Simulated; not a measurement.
Geometry relaxation, with input and output: MoTe₂ (part 1 of 3)

The run: geometry relaxation of MoTe₂ (12 atoms in the cell). Method and program: DFT, PBE, plane-wave PAW, default files, scalar-relativistic, frozen cores, no spin polarisation.

Its volume is 0.94 times that of the source entry. It belongs to a series of runs on one base structure; here: volume scaled by 0.94, ions relaxed. Figures and captions count atoms from 1; the log counts them from 0 in places.

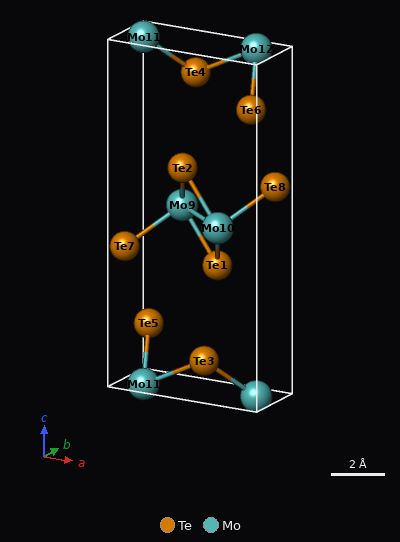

Fig. 1: The structure as given in the input (ball-and-stick view of the cell of the calculation, seen slightly off an axis; atoms are numbered from 1 in the order of the input).

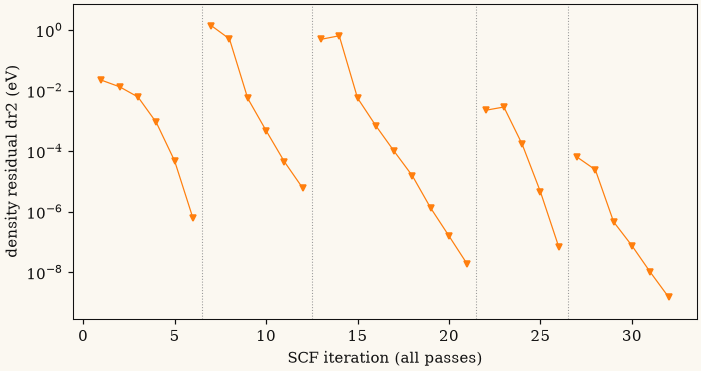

Fig. 2: Convergence of the self-consistent field: density residual dr2 against the SCF iteration. The dotted lines part the SCF passes of the relaxation: geometry steps, rejected trials and re-solves on a re-selected basis. The 5 passes take 5 to 9 iterations each, 32 in all.

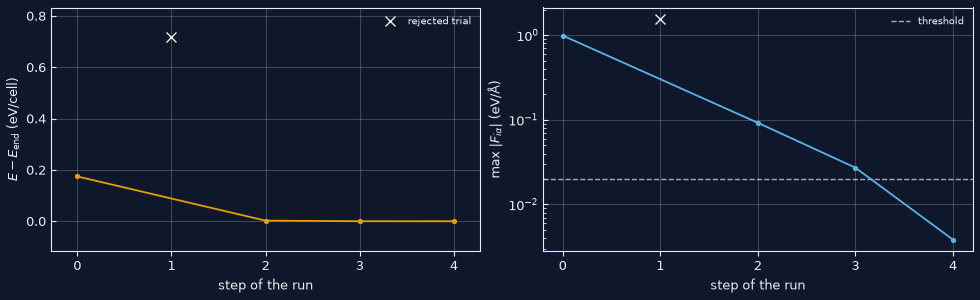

Fig. 3: Progress of the relaxation, step by step (the first geometry is step 0 here and step 1 in the log).

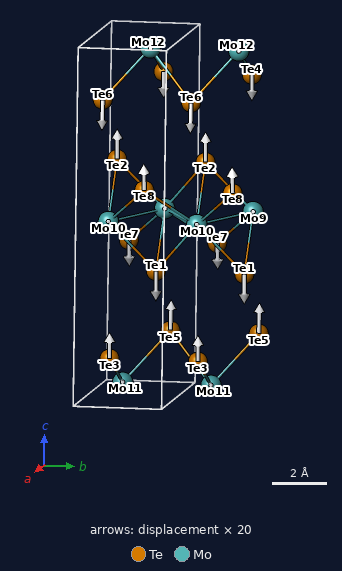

Fig. 4: The starting structure with the displacements as white arrows, magnified 20 times (ball-and-stick view of the cell of the calculation, repeated 1 × 2 × 1, seen slightly off an axis). The largest moves, 0.060 Å, are those of Te5 and Te6. Largest moves by element: Te 0.060 Å, Mo 0.005 Å. The lattice vectors keep their values. Distances before and after: Te1–Mo9 2.660 → 2.709 Å, Te5–Mo12 2.656 → 2.704 Å, Te1–Mo10 2.650 → 2.695 Å, Te7–Mo9 2.747 → 2.776 Å. The space group stays P2_1/m (No. 11). The energy falls by 0.175 eV per cell of the calculation in 4 geometry steps. The largest force component goes from 0.99 to 0.0038 eV/Å. The line search rejected the trial step at point 1 (counted from 0) and went back. (Atoms are counted from 1 in the order of the input.)

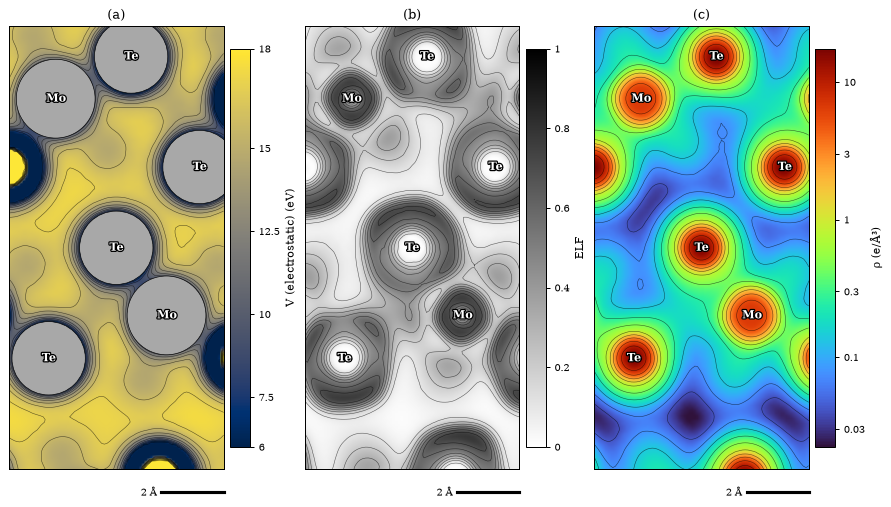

Fig. 5: (a) electrostatic potential energy of an electron; (b) ELF; (c) valence charge density (pseudo) on the (010) plane of the conventional cell. Grey discs, where drawn, cover atomic cores. The section cuts through Te and Mo sites. Te–Mo (2.71 Å): the density is about 0.43 e/Å³ at the midpoint; the ELF is about 0.45 at the midpoint. Te–Mo (2.78 Å): the density is about 0.42 e/Å³ at the midpoint; the ELF peaks at about 0.70 between the atoms. Away from the nuclei the density in this plane falls to 0.02 e/Å³ at its lowest. The strong features right at Mo lie inside the PAW spheres (semicore, d or f shells) and say nothing about bonding. Outside the cores the potential energy rises away from the atoms and is highest about 2.3 Å from the nearest atoms; outside the discs it spans about 11 eV, and its zero is arbitrary. The fields are those of the smooth PAW valence density.

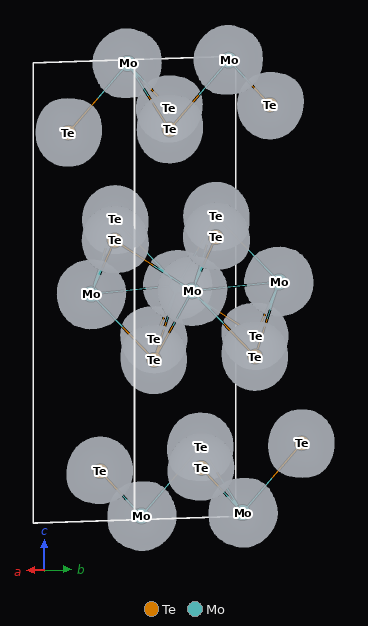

Fig. 6: Isosurface of the valence pseudo-density at 0.6 e/Å³ (grey), seen along [110]. Sticks mark near contacts. The outline is the cell set on symmetry axes. At this value the density breaks into separate islands; it holds about 70 % of the electrons treated as valence (semicore included). It is pinched off along the Te–Mo (2.70 Å), Mo–Mo (2.82 Å) and Te–Mo (2.77 Å) contacts. On the grid the lowest density along these lines, outside the cores, is 0.45 e/Å³ (Te–Mo, 2.70 Å), 0.38 e/Å³ (Mo–Mo, 2.82 Å) and 0.4 e/Å³ (Te–Mo, 2.77 Å).

The input that produced these results follows, with the program's output.

**Input**
```yaml
crystal:
  lattice:
    - [6.2007800682, 0.0, 0.0]
    - [0.0, 3.3981842111, 0.0]
    - [-0.9274669446, 0.0, 13.5453481849]
  atoms:
    - { symbol: Te, position: [0.5570523051, 0.75, 0.3504186834] }
    - { symbol: Te, position: [0.4429476949, 0.25, 0.6495813166] }
    - { symbol: Te, position: [0.5876770725, 0.25, 0.1042268267] }
    - { symbol: Te, position: [0.4123229275, 0.75, 0.8957731733] }
    - { symbol: Te, position: [0.0968144949, 0.75, 0.1499660938] }
    - { symbol: Te, position: [0.9031855051, 0.25, 0.8500339062] }
    - { symbol: Te, position: [0.0548087618, 0.25, 0.3954756197] }
    - { symbol: Te, position: [0.9451912382, 0.75, 0.6045243803] }
    - { symbol: Mo, position: [0.3207161047, 0.75, 0.5067318476] }
    - { symbol: Mo, position: [0.6792838953, 0.25, 0.4932681524] }
    - { symbol: Mo, position: [0.1813708632, 0.25, 0.0076732685] }
    - { symbol: Mo, position: [0.8186291368, 0.75, 0.9923267315] }
kpoints:
  mp_grid: { grid: [7, 13, 4] }
scf:
  occupations: { method: fermi_dirac, width: 0.05 }
hamiltonian:
  xc: pbe
  pseudopotentials: { kind: paw, frozen_core: stored }
output:
  forces: true
  stress: true
  populations: true
  efg: { quadrupole_moments_barn: { Mo: -0.022 } }
  write_density: true
  write_potential: true
  elf: true
  volumetric_format: npy
relax:
  f_tol: 0.02
  max_steps: 60
```

Launch command:
```bash
dft run input.yaml --threads 4 --pin off --max-ram 8192MiB --backend cpu --events-out ev --progress --plain --runs-dir out
```

**Output**
```
Warning: output.stress: scf.convergence.dr2_threshold = 1e-7 eV (the SCF's general default) is looser than the 1.2e-9 eV advised for a printed stress (1e-10 eV for each atom of the cell: 12). What an SCF threshold leaves in a stress goes as its square root, and in the free energy as the threshold itself, and one threshold admits the most on a small cell: of the crystals measured, under no hybrid functional and no lock of the moments, on runs that ended without the residual-converged pass, on stresses that held no estimate of that error, the worst erred by over 100 MPa in a component at 1e-7 eV an atom and by under 5 at 1e-10. Every solve of this run answers to scf.convergence.dr2_threshold, and the tensor of one is reported: a single SCF on the reported geometry and on this run's grids (its basis.xc_grid and basis.ecutrho_ratio typed), with scf.convergence.dr2_threshold at 1.2e-9 eV or tighter, prints it and tightens no other solve. Else set scf.convergence.dr2_threshold to 1.2e-9 eV or tighter. The threshold is an SCF's pass mark: one that does not reach it within its budget of iterations ends unconverged, or closes short of it on a stop that the run arms, and scf.convergence.dr2_threshold's page says what that costs each kind of run
Mo, Te: output.efg is read without spin–orbit coupling, which moves field gradients at and beside such atoms by some per cent and up to a factor of two; PAW files take it under magnetization.noncollinear and magnetization.spin_orbit
Engine: dft, x86_64-unknown-linux-gnu
Pseudopotentials: kind: paw
Pseudopotential: Te, paw, valence charge 16, recommended cutoff 420 eV (normal), Te.paw
Pseudopotential: Mo, paw, valence charge 14, recommended cutoff 420 eV (normal), Mo.paw
Functional definition: PBE
  parameter kappa = 0.804
  parameter beta = 0.06672455060314922
  exchange = pbe_x(kappa = kappa, mu = beta*pi^2/3)
  correlation = pbe_c(beta = beta)
Crystal: 12 atoms, lattice volume = 285.419 Å³
Basis set: ecut = 420 eV, 5599 PW (Γ), exchange–correlation on 90×48×192 points (8 copies of the dense FFT grid, shifted against one another)
Bands: 111, of which v1, the nominal top of the filled ones, is band 92 counted from 1 (91 counted from 0)
Symmetry: 4 space group operations
Space group: P21/m (ITA 11), of the structure as read, at distance tolerance 6.6e-5 Å
k-points: 105 of 364
Non-local potential: Te, projectors of the file, l = 0: 2, l = 1: 2, l = 2: 2, l = 3: 2
Non-local potential: Mo, projectors of the file, l = 0: 3, l = 1: 2, l = 2: 2, l = 3: 1
PAW form: soft (Blöchl's): semilocal exchange-correlation on the pseudo side does not see the compensation charge
PAW one-centre angular grid: Te, 590 points (default); XC on 64 Gauss nodes
PAW one-centre angular grid: Mo, 590 points (default); XC on 64 Gauss nodes
Initial density: superposition of atomic densities (neutral atoms: chi_scale 0, normalization atom), corrected by the library's trained network
Initial wavefunctions: pseudopotential atomic-orbital guess
Functional: x = pbe(κ = 0.804, μ = 0.2195149727645171), c = pbe(β = 0.06672455060314922)
SCF iter   1: F=—  HF=-75665.986231 eV  |F-HF|=—  |Δ(HF+E_count)|=         —  Δρ=4.38e-3  dr2=2.24e-2  ethr=1.77e-3  ⟨swp⟩=6.1  Hψ=42543  notcnv=0  defer=152
preconditioner: auto → LDOS  [metal: Δε(μ)=0.007 eV  Ē_g=7.549 eV  σ=0.050 eV  W_gap=0.04  n_scr=80 (ndim 8)  ℏωp=18.7 eV  f_vac=0.019  D(μ)=3.77/eV (n_scr^D=16)  β→1.0]
SCF iter   2: F=—  HF=-75666.002715 eV  |F-HF|=—  |Δ(HF+E_count)|=   1.65e-2  Δρ=1.26e-3  dr2=1.35e-2  ethr=1.22e-5  ⟨swp⟩=2.0  Hψ=19441  notcnv=0  defer=650
SCF iter   3: F=—  HF=-75666.001813 eV  |F-HF|=—  |Δ(HF+E_count)|=   9.02e-4  Δρ=8.20e-4  dr2=6.23e-3  ethr=7.33e-6  ⟨swp⟩=2.0  Hψ=15552  notcnv=0  defer=650
SCF iter   4: F=—  HF=-75666.001262 eV  |F-HF|=—  |Δ(HF+E_count)|=   5.52e-4  Δρ=3.36e-4  dr2=9.00e-4  ethr=3.38e-6  ⟨swp⟩=1.8  Hψ=11624  notcnv=0  defer=650
SCF iter   5: F=—  HF=-75666.001149 eV  |F-HF|=—  |Δ(HF+E_count)|=   1.13e-4  Δρ=7.36e-5  dr2=4.86e-5  ethr=4.89e-7  ⟨swp⟩=2.0  Hψ=13078  notcnv=0  defer=650
SCF iter   6: F=-75666.001145 eV  HF=-75666.001145 eV  |F-HF|=3.87e-7  |Δ(HF+E_count)|=   3.97e-6  Δρ=1.09e-5  dr2=6.30e-7  ethr=5.43e-9  ⟨swp⟩=8.6  Hψ=82686  notcnv=0
SCF 1 converged in 6 iterations: F = -75666.001145 eV  dr2 = 6.30e-7
  greatest PAW one-centre occupation: 0.998 electrons in one spin orbital (limit 2), on the Mo atom at site 11 (counted from 0), in its partial waves of l = 0
relax step   1: F+E_penalty+E_count = -75666.00114457 eV  Δ(F+E_penalty+E_count) = +0.000e0 eV  max|allowed force component| = 9.917e-1 eV/Å  Δτ_max = 0.0000 Å  (6 SCF iters, dr2 threshold 1.00e-5 eV, accepted)
Initial density: handed on by an earlier stage of this run
Initial wavefunctions: those handed on with the density
iter 1 solved again at ethr=8.01e-4 eV; its pass at ethr=3.10e-3 eV (dr2=1.47e0 eV) is discarded
SCF iter   1: F=—  HF=-75665.609179 eV  |F-HF|=—  |Δ(HF+E_count)|=         —  Δρ=1.43e-2  dr2=1.43e0  ethr=8.01e-4  ⟨swp⟩=1.3  Hψ=44721  notcnv=0  defer=455
preconditioner: auto → Kerker (q_TF=auto, 2.536 Å⁻¹)  [metal: Δε(μ)=0.005 eV  Ē_g=7.181 eV  σ=0.050 eV  W_gap=0.03  n_scr=80 (ndim 8)  ℏωp=18.7 eV  f_vac=0.001  D(μ)=5.02/eV (n_scr^D=20)]
SCF iter   2: F=—  HF=-75665.508547 eV  |F-HF|=—  |Δ(HF+E_count)|=   1.01e-1  Δρ=8.19e-3  dr2=5.17e-1  ethr=7.79e-4  ⟨swp⟩=1.2  Hψ=11048  notcnv=0  defer=457
SCF iter   3: F=—  HF=-75665.457937 eV  |F-HF|=—  |Δ(HF+E_count)|=   5.06e-2  Δρ=1.01e-3  dr2=5.60e-3  ethr=2.81e-4  ⟨swp⟩=2.0  Hψ=13844  notcnv=0  defer=591
SCF iter   4: F=—  HF=-75665.457816 eV  |F-HF|=—  |Δ(HF+E_count)|=   1.21e-4  Δρ=2.35e-4  dr2=4.87e-4  ethr=3.04e-6  ⟨swp⟩=2.0  Hψ=15527  notcnv=0  defer=663
iter 5 did not close the SCF: its close was put off for the readings that it lacked (scf_convergence_deferred on its scf_iter line)
SCF iter   5: F=-75665.457780 eV  HF=-75665.457800 eV  |F-HF|=2.03e-5  |Δ(HF+E_count)|=   1.58e-5  Δρ=9.59e-5  dr2=4.57e-5  ethr=2.65e-7  ⟨swp⟩=2.1  Hψ=13758  notcnv=0  defer=671
SCF iter   6: F=-75665.457797 eV  HF=-75665.457800 eV  |F-HF|=2.36e-6  |Δ(HF+E_count)|=   4.11e-7  Δρ=2.98e-5  dr2=6.15e-6  ethr=2.49e-8  ⟨swp⟩=8.2  Hψ=82511  notcnv=0
SCF 2 converged in 6 iterations: F = -75665.457797 eV  dr2 = 6.15e-6
relax step   2: F+E_penalty+E_count = -75665.45779725 eV  Δ(F+E_penalty+E_count) = +5.433e-1 eV  max|allowed force component| = 1.576e0 eV/Å  Δτ_max = 0.1947 Å  (6 SCF iters, dr2 threshold 6.15e-5 eV, rejected (line search))
iter 1 solved again at ethr=2.63e-4 eV; its pass at ethr=3.10e-3 eV (dr2=4.84e-1 eV) is discarded
SCF iter   1: F=—  HF=-75666.233659 eV  |F-HF|=—  |Δ(HF+E_count)|=         —  Δρ=8.99e-3  dr2=5.01e-1  ethr=2.63e-4  ⟨swp⟩=1.8  Hψ=39220  notcnv=0  defer=683
preconditioner: auto → LDOS  [metal: Δε(μ)=0.003 eV  Ē_g=7.350 eV  σ=0.050 eV  W_gap=0.02  n_scr=80 (ndim 8)  ℏωp=18.7 eV  f_vac=0.010  D(μ)=4.14/eV (n_scr^D=16)  β→1.0]
SCF iter   2: F=—  HF=-75666.251731 eV  |F-HF|=—  |Δ(HF+E_count)|=   1.81e-2  Δρ=8.88e-3  dr2=6.56e-1  ethr=2.63e-4  ⟨swp⟩=3.0  Hψ=16245  notcnv=0  defer=683
preconditioner: auto → Kerker (q_TF=auto, 2.536 Å⁻¹)  [metal: Δε(μ)=0.013 eV  Ē_g=7.426 eV  σ=0.050 eV  W_gap=0.07  n_scr=80 (ndim 8)  ℏωp=18.7 eV  f_vac=0.010  D(μ)=3.94/eV (n_scr^D=16)  β→0.5]
SCF iter   3: F=—  HF=-75666.173627 eV  |F-HF|=—  |Δ(HF+E_count)|=   7.81e-2  Δρ=1.67e-3  dr2=5.77e-3  ethr=2.63e-4  ⟨swp⟩=2.5  Hψ=14668  notcnv=0  defer=700
SCF iter   4: F=—  HF=-75666.173386 eV  |F-HF|=—  |Δ(HF+E_count)|=   2.41e-4  Δρ=2.88e-4  dr2=7.03e-4  ethr=3.14e-6  ⟨swp⟩=2.2  Hψ=15922  notcnv=0  defer=722
SCF iter   5: F=—  HF=-75666.173348 eV  |F-HF|=—  |Δ(HF+E_count)|=   3.79e-5  Δρ=8.60e-5  dr2=1.01e-4  ethr=3.82e-7  ⟨swp⟩=2.0  Hψ=13230  notcnv=0  defer=722
SCF iter   6: F=—  HF=-75666.173337 eV  |F-HF|=—  |Δ(HF+E_count)|=   1.02e-5  Δρ=3.18e-5  dr2=1.55e-5  ethr=5.51e-8  ⟨swp⟩=2.0  Hψ=13631  notcnv=0  defer=722
SCF iter   7: F=—  HF=-75666.173397 eV  |F-HF|=—  |Δ(HF+E_count)|=   5.97e-5  Δρ=1.34e-5  dr2=1.34e-6  ethr=8.40e-9  ⟨swp⟩=2.0  Hψ=14245  notcnv=0  defer=729
SCF iter   8: F=—  HF=-75666.173397 eV  |F-HF|=—  |Δ(HF+E_count)|=   2.31e-9  Δρ=3.65e-6  dr2=1.60e-7  ethr=7.27e-10  ⟨swp⟩=2.0  Hψ=14480  notcnv=0  defer=729
SCF iter   9: F=-75666.173397 eV  HF=-75666.173397 eV  |F-HF|=1.36e-8  |Δ(HF+E_count)|=   6.78e-9  Δρ=1.15e-6  dr2=1.87e-8  ethr=5.43e-11  ⟨swp⟩=8.2  Hψ=64385  notcnv=0
SCF 3 converged in 9 iterations: F = -75666.173397 eV  dr2 = 1.87e-8
```

Time and hardware: the run behind this (12 atoms in its input) took 2.1 min of wall time on 4 threads of Intel Xeon 6975P-C (Granite Rapids), with a peak memory of 2.9 GiB. The host was shared, so the time is rough. The program was a development build.
